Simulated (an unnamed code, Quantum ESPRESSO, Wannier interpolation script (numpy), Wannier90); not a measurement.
# NbC: spin Hall conductivity from Wannier functions, part 2 of 2

Wanted: a Wannier model of NbC with spin–orbit coupling and its spin Hall conductivity.

Quantum ESPRESSO and Wannier90; PBE, plane waves, spinors with spin–orbit coupling; Wannier interpolation.

So far. Step 2 (The state with spin–orbit coupling): The run, held to time reversal, converged; its Fermi energy lies at 18.96 eV on this program's zero.

## (7) Check of the interpolation

Level of this step: PBE plane-wave DFT on spinors with spin-orbit coupling, PseudoDojo norm-conserving fully relativistic potentials; Wannier interpolation (Wannier90).

Before any sum the model is held against the path.

w.win

```
(the same file with)
geninterp = true
```

Command:

```sh
> OMP_NUM_THREADS=1 postw90.x w > geninterp.out
```

What it wrote:

```text
[excerpt: banners, tables of k-points and intermediate centres left out]
                                    SYSTEM
                                    ------
                              Lattice Vectors (Ang)
                    a_1     0.000000   2.234550   2.234550
                    a_2     2.234550   0.000000   2.234550
                    a_3     2.234550   2.234550   0.000000
                   Unit Cell Volume:      22.31517  (Ang^3)
                        Reciprocal-Space Vectors (Ang^-1)
                    b_1    -1.405917   1.405917   1.405917
                    b_2     1.405917  -1.405917   1.405917
                    b_3     1.405917   1.405917  -1.405917
 *----------------------------------------------------------------------------*
 |   Site       Fractional Coordinate          Cartesian Coordinate (Ang)     |
 +----------------------------------------------------------------------------+
 | nb   1   0.00000   0.00000   0.00000   |    0.00000   0.00000   0.00000    |
 | c    1   0.50000   0.50000   0.50000   |    2.23455   2.23455   2.23455    |
 *----------------------------------------------------------------------------*
 *-------------------------------- POSTW90 -----------------------------------*
 |  Number of Wannier Functions               :                26             |
 |  Number of electrons per state             :                 1             |
 |  Scissor shift applied to conduction bands :             0.000             |
 |  Number of valence bands                   :       not defined             |
 |  Fermi energy (eV)                         :             0.000             |
 |  Output verbosity (1=low, 5=high)          :                 1             |
 |  Timing Level (1=low, 5=high)              :                 1             |
[... cut ...]
 |  Global interpolation k-points defined     :                 F             |
 *----------------------------------------------------------------------------*
 *----------------------------------------------------------------------------*
 *------------------------Generic Band Interpolation--------------------------*
 |  Compute Properties at given k-points      :                 T             |
 |  Calculate band gradients                  :                 F             |
 |  Write data into a single file             :                 T             |
 *----------------------------------------------------------------------------*
 *---------------------------------- K-MESH ----------------------------------*
 +----------------------------------------------------------------------------+
 |                    Distance to Nearest-Neighbour Shells                    |
 |                    ------------------------------------                    |
 |          Shell             Distance (Ang^-1)          Multiplicity         |
 |          -----             -----------------          ------------         |
 +----------------------------------------------------------------------------+
 | The b-vectors are chosen automatically                                     |
 | The following shells are used:                       1                     |
 +----------------------------------------------------------------------------+
 |                        Shell   # Nearest-Neighbours                        |
 |                        -----   --------------------                        |
 |                          1               8                                 |
 +----------------------------------------------------------------------------+
 | Completeness relation is fully satisfied [Eq. (B1), PRB 56, 12847 (1997)]  |
 +----------------------------------------------------------------------------+
 |                  b_k Vectors (Ang^-1) and Weights (Ang^2)                  |
 |                  ----------------------------------------                  |
 |            No.         b_k(x)      b_k(y)      b_k(z)        w_b           |
 |            ---        --------------------------------     --------        |
 +----------------------------------------------------------------------------+
 |                           b_k Directions (Ang^-1)                          |
 |                           -----------------------                          |
 |            No.           x           y           z                         |
 |            ---        --------------------------------                     |
 +----------------------------------------------------------------------------+
 Reading restart information from file w.chk :
 written on   at 19:28:29 ... done
 *---------------------------------------------------------------------------*
 |                      Generic Band Interpolation routines                  |
 *---------------------------------------------------------------------------*
 |                                All done.                                  |
 *---------------------------------------------------------------------------*
 *===========================================================================*
 *===========================================================================*
 All done: postw90 exiting
```

Wannier model against the run's bands. Electronic bands along the path, in eV, zero at the Fermi level; # counts the bands kept:

```
point     #7     #8     #9    #10    #11    #12   #13   #14
    Γ  -0.26  -0.26  -0.19  -0.19  -0.19  -0.19  0.41  0.41
    X  -1.22  -1.22   2.04   2.04   3.28   3.28  3.40  3.40
    U  -0.27  -0.27   2.52   2.52   3.56   3.56  5.83  5.83
    K  -0.27  -0.27   2.52   2.52   3.56   3.56  5.83  5.83
    Γ  -0.26  -0.26  -0.19  -0.19  -0.19  -0.19  0.41  0.41
    L   2.21   2.21   2.21   2.21   3.81   3.81  7.88  7.88
```

The same for DFT:

```
point     #7     #8     #9    #10    #11    #12   #13   #14
    Γ  -0.26  -0.26  -0.19  -0.19  -0.19  -0.19  0.41  0.41
    X  -1.23  -1.23   2.04   2.04   3.23   3.23  3.34  3.34
    U  -0.27  -0.27   2.53   2.53   3.46   3.46  5.62  5.62
    K  -0.27  -0.27   2.53   2.53   3.46   3.46  5.62  5.62
    Γ  -0.26  -0.26  -0.19  -0.19  -0.19  -0.19  0.41  0.41
    L   2.18   2.18   2.18   2.18   3.61   3.61  5.84  5.84
```

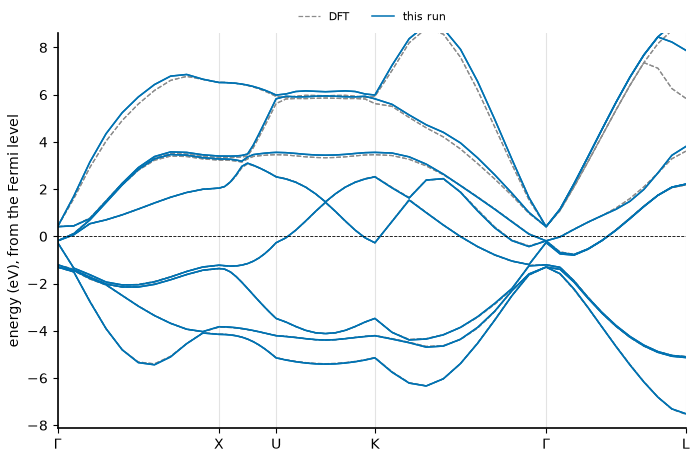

Electronic bands along the path; dashed: DFT.

Read from the output:

```
miss along the path near the Fermi energy, r.m.s.  : 0.0178 eV
miss along the path near the Fermi energy, largest : 0.1158 eV
```

## (8) Sums over the zone

Now the model is summed over the zone. Several meshes show the convergence; the finer ones use the symmetry of the state to skip equivalent points.

A script takes Wannier90's subspace and gauge as they are, with no iterations of its own, and reads the exact spin matrices. Pairs of states closer than 0.02 eV are damped in the spin and orbital sums (the key broadening serves the optics alone). Meshes are rounded to multiples of the Wannier mesh, and the results are averaged over the point group, which imposes its zeros and equalities. The key l_leaves_out drops the listed p shells from the orbital operator. 

berry.in

```
seed = w
model = wannier90
reduce_mesh = true
fermi_energy = 18.95953
temperature = 300
threads = 2
electrons = 9
meshes = 30 30 30  65 65 65  95 95 95
outer_window = 5.33 59.51
frozen_window = 5.33 21.96
l_leaves_out = 2  # p shells of the metals
broadening = 0.1
```

Command:

```sh
> python berry.py berry.in
```

What it wrote:

```text
Wannier interpolation of Berry-phase quantities

 bands 54, functions 26, k-points 125 (5 5 5), neighbours 8
 states in the outer window: 46 to 52; frozen: 12 to 18
 subspace: Omega_I = 20.0088 A^2 [...]; least singular value of the projections 5.19e-02; [...]; share on the trial orbitals 0.9774
 total spread 34.8723 A^2
   n      centre (A)                     spread (A^2)
   1    0.0000    0.0000    0.0000     2.2107
   2    0.0000    0.0000    0.0000     2.2107
   3    0.0000    0.0000    0.0000     2.3278
   4    0.0000    0.0000    0.0000     2.3278
   5    0.0000    0.0000    0.0000     2.3278
   6    0.0000    0.0000    0.0000     2.3278
[...]
sums are averaged over 96 operations of the point group (48 with time reversal)
 Fermi level of the model for 9 electrons at 300 K: 19.0072 eV (+48 meV from the typed one)
 model ready after 5 s

 anomalous Hall conductivity at the Fermi level (S/cm)
   mesh            T = 0: yz          zx          xy    |  T: yz          zx          xy       seconds   points summed
   30   30   30          0.0         0.0         0.0  |         0.0         0.0         0.0      15.5     27000
   65   65   65          0.0         0.0         0.0  |         0.0         0.0         0.0       6.1     10500
   95   95   95          0.0         0.0         0.0  |         0.0         0.0         0.0      15.7     27500
 mesh 30 30 30: spin Hall z:xy x:yz y:zx    -102.8    -102.8    -102.8; orbital    2289.9    2289.9    2289.9; Nernst   0.000   0.000   0.000
 mesh 65 65 65: spin Hall z:xy x:yz y:zx    -110.1    -110.1    -110.1; orbital    2288.7    2288.7    2288.7; Nernst   0.000   0.000   0.000
 mesh 95 95 95: spin Hall z:xy x:yz y:zx    -105.3    -105.3    -105.3; orbital    2288.1    2288.1    2288.1; Nernst   0.000   0.000   0.000
 largest part removed by the averaging on the shifted mesh 30 30 30 (noise of model and mesh): ahc 0, shc 13, ohc 70

 at the Fermi level, T = 300 K: states below 9.000, density of states 0.738 /eV a cell
[...]
plasma energies xx yy zz (eV):    7.487    7.487    7.487
[...]
spin Hall conductivity ((hbar/e) S/cm); rows current, columns field
   x         0.0        0.0        0.0
             0.0        0.0     -105.3
             0.0      105.3        0.0
   y         0.0        0.0      105.3
             0.0        0.0        0.0
          -105.3        0.0        0.0
   z         0.0     -105.3        0.0
           105.3        0.0        0.0
             0.0        0.0        0.0
 orbital (atom-centred) Hall conductivity ((hbar/e) S/cm); rows current, columns field
   x         0.0        0.0        0.0
             0.0        0.0     2288.1
             0.0    -2288.1        0.0
   y         0.0        0.0    -2288.1
             0.0        0.0        0.0
          2288.1        0.0        0.0
   z         0.0     2288.1        0.0
         -2288.1        0.0        0.0
             0.0        0.0        0.0
[...]
done after 42 s
```

Run time: 42 s. Hardware: 2 threads; peak memory 0.36 GiB; 82 s of CPU time.

Counting electrons on the dense mesh moves the Fermi energy by +48 meV from the typed one; the mesh and smearing of the self-consistent run and the miss of the model all enter. All sums of the script use the moved value.

The model follows the run's bands within 1.5 eV of the Fermi energy to 18 meV r.m.s. and 116 meV at worst, inside the 50 and 400 meV that were set as limits.

On the meshes from coarse to fine the spin Hall component z:xy at 300 K reads -103, -110 and -105 (hbar/e) S/cm. The last step changes it by about 5 %.

T = 300 K, mesh [95, 95, 95]. Table of spin Hall conductivity, z:xy = x:yz = y:zx by shift of the Fermi energy, zero at the neutral filling:

```
shift of the Fermi energy (eV)  spin Hall conductivity, z:xy = x:yz = y:zx ((hbar/e) S/cm)
                          -1.4                                                        -381
                          -1.2                                                        -148
                          -1.0                                                       -99.7
                          -0.8                                                        -232
                          -0.6                                                        -148
                          -0.4                                                        -126
                          -0.2                                                        -127
                           0.0                                                        -105
                           0.2                                                       -92.5
                           0.4                                                       -96.9
                           0.6                                                        -111
                           0.8                                                        -112
                           1.0                                                        -130
                           1.2                                                        -125
                           1.4                                                       -40.2
```

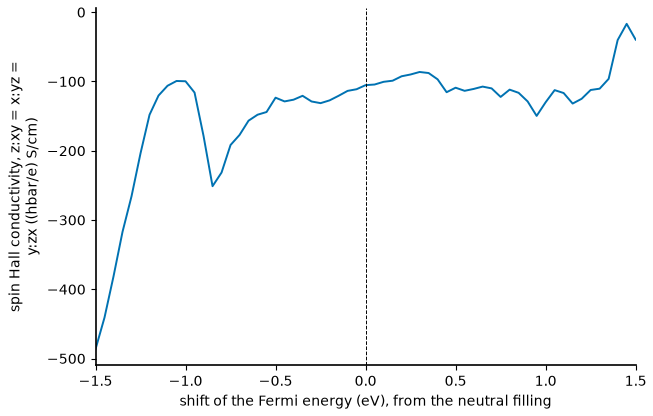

Spin Hall conductivity, z:xy = x:yz = y:zx against shift of the Fermi energy.

## (9) Spin Hall conductivity by postw90

postw90 gives one component by its own formula, as a check of size and sign.

w.win

```
(the same file with)
berry = true
berry_task = shc
shc_method = qiao
berry_kmesh = 20 20 20
shc_alpha = 1
shc_beta = 2
shc_gamma = 3
kubo_adpt_smr = false
kubo_smr_fixed_en_width = 0.1
fermi_energy_min = 17.9595
fermi_energy_max = 19.9595
fermi_energy_step = 0.1
```

Command:

```sh
> OMP_NUM_THREADS=1 mpirun -n 2 postw90.x w > shc.out
```

What it wrote:

```text
[excerpt: banners, tables of k-points and intermediate centres left out]
                                    SYSTEM
                                    ------
                              Lattice Vectors (Ang)
                    a_1     0.000000   2.234550   2.234550
                    a_2     2.234550   0.000000   2.234550
                    a_3     2.234550   2.234550   0.000000
                   Unit Cell Volume:      22.31517  (Ang^3)
                        Reciprocal-Space Vectors (Ang^-1)
                    b_1    -1.405917   1.405917   1.405917
                    b_2     1.405917  -1.405917   1.405917
                    b_3     1.405917   1.405917  -1.405917
 *----------------------------------------------------------------------------*
 |   Site       Fractional Coordinate          Cartesian Coordinate (Ang)     |
 +----------------------------------------------------------------------------+
 | nb   1   0.00000   0.00000   0.00000   |    0.00000   0.00000   0.00000    |
 | c    1   0.50000   0.50000   0.50000   |    2.23455   2.23455   2.23455    |
 *----------------------------------------------------------------------------*
 *-------------------------------- POSTW90 -----------------------------------*
 |  Number of Wannier Functions               :                26             |
 |  Number of electrons per state             :                 1             |
 |  Scissor shift applied to conduction bands :             0.000             |
 |  Number of valence bands                   :       not defined             |
 |  Fermi energy     :      21 steps from   17.959 to   19.959 eV             |
 |  Output verbosity (1=low, 5=high)          :                 1             |
 |  Timing Level (1=low, 5=high)              :                 1             |
[... cut ...]
 +----------------------------------------------------------------------------+
 | Completeness relation is fully satisfied [Eq. (B1), PRB 56, 12847 (1997)]  |
 +----------------------------------------------------------------------------+
 |                  b_k Vectors (Ang^-1) and Weights (Ang^2)                  |
 |                  ----------------------------------------                  |
 |            No.         b_k(x)      b_k(y)      b_k(z)        w_b           |
 |            ---        --------------------------------     --------        |
 +----------------------------------------------------------------------------+
 |                           b_k Directions (Ang^-1)                          |
 |                           -----------------------                          |
 |            No.           x           y           z                         |
 |            ---        --------------------------------                     |
 +----------------------------------------------------------------------------+
 Reading restart information from file w.chk :
 written on   at 19:28:29 ... done
 Reading overlaps from w.mmn in get_AA_R
 Reading spin matrices from w.spn in get_SS_R : Created
 Reading spin matrices from w.spn in get_SHC_R : Created
 Reading overlaps from w.mmn in get_SHC_R
 Properties calculated in module  b e r r y
   * Spin Hall Conductivity
     Qiao's SHC (Phys.Rev.B 98.214402)
     Fermi energy scan
 Calculation started
   k-points       wall      diff
 Interpolation grid: 20 20 20
 Using fixed smearing
       fixed smearing width    0.100 eV
 Output data files related to Spin Hall conductivity:
   * w-shc-fermiscan.dat
 All done: postw90 exiting
```

T = 0 K, mesh [20, 20, 20]. The spin Hall conductivity, z:xy by shift of the Fermi energy, zero at the Fermi energy typed for the model:

```
shift of the Fermi energy (eV)  spin Hall conductivity, z:xy ((hbar/e) S/cm)
                        -1.000                                         -99.9
                        -0.900                                         -87.9
                        -0.800                                         -83.6
                        -0.700                                         -2294
                        -0.600                                           -79
                        -0.500                                         -76.7
                        -0.400                                         -76.6
                        -0.300                                         -76.8
                        -0.200                                           -93
                        -0.100                                         -77.5
                         0.000                                         -72.7
                         0.100                                          -137
                         0.200                                         -63.7
                         0.300                                         -62.6
                         0.400                                         -60.4
                         0.500                                         -72.1
                         0.600                                          22.1
                         0.700                                          -497
                         0.800                                         -77.3
                         0.900                                         -76.7
                         1.000                                         -77.8
```

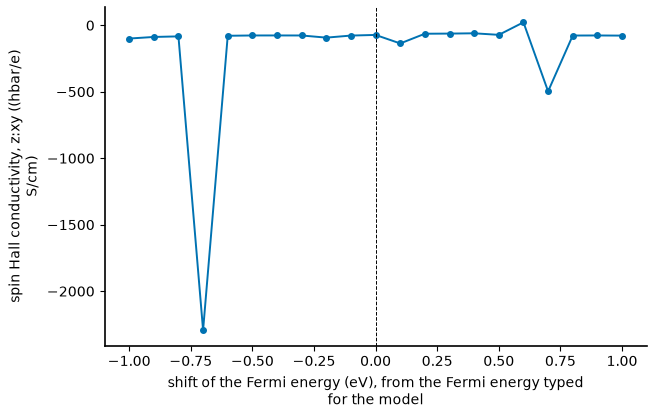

Spin Hall conductivity, z:xy against shift of the Fermi energy.

The scan is centred on the Fermi energy typed for the model. At zero temperature and on this coarse mesh it is a rough check: at zero shift it gives -72.7, and the dense sum at 300 K gave -105 for this component, at a Fermi energy moved by +48 meV. The two also damp close pairs of states differently (0.1 and 0.02 eV), which matters where spin–orbit splittings are that small.

## (10) A check by hand

The volume an atom is 11.16 Å³, and its cube root, d = 2.23 Å, serves as a length scale. One conductance quantum over that length gives (e²/h)/d = 3.874×10⁻⁵ S / 2.23×10⁻⁸ cm = 1737 S/cm. The computed -105 (ħ/e) × S/cm is -0.06 of that. For a sample with a resistivity of 50 μΩ cm (σ = 2×10⁴ S/cm, a value assumed for the example) the spin Hall angle, θ = (2e/ħ) σ_s/σ, would be 2 × -105/20000 = -1.1 %; authors who leave out the factor 2 quote half of that.

## (11) What came out

```yaml
spin_hall_conductivity_z_xy_spin_current_field_at_300_k: -105 (hbar/e) S/cm
wannier_functions: 26, miss along the path 18 meV r.m.s. near the Fermi energy
```

In words: The spin Hall conductivity z:xy is -105 (hbar/e) S/cm. Within ±1.0 eV this spin Hall component is largest in size, about -251, with the Fermi energy shifted by -0.85 eV; away from zero shift the mesh wasn't checked. Only the intrinsic part is computed; wherever there are carriers, scattering adds side-jump and skew parts of either sign.

[Logs and program files are shortened in this print: banners, set-up blocks, solver, clock and traceback lines can be left out without a mark of their own.]

[Logs are printed without paths, hosts, clocks, repeated set-up lines and the standing remarks that a program may print on its own settings, such as how far it seeks lower states.]

[Hosts, paths, dates, database ids (printed as entryN), source tags and the programs' standing remarks are cut or masked in the printed files.]

[Where a cell is said to come from a database of computed structures, the database is the Materials Project.]

[Lattice constants of own cells that a recipe calls measured were typed without a cited source.]

[This study's Quantum ESPRESSO runs used version 7.5.]
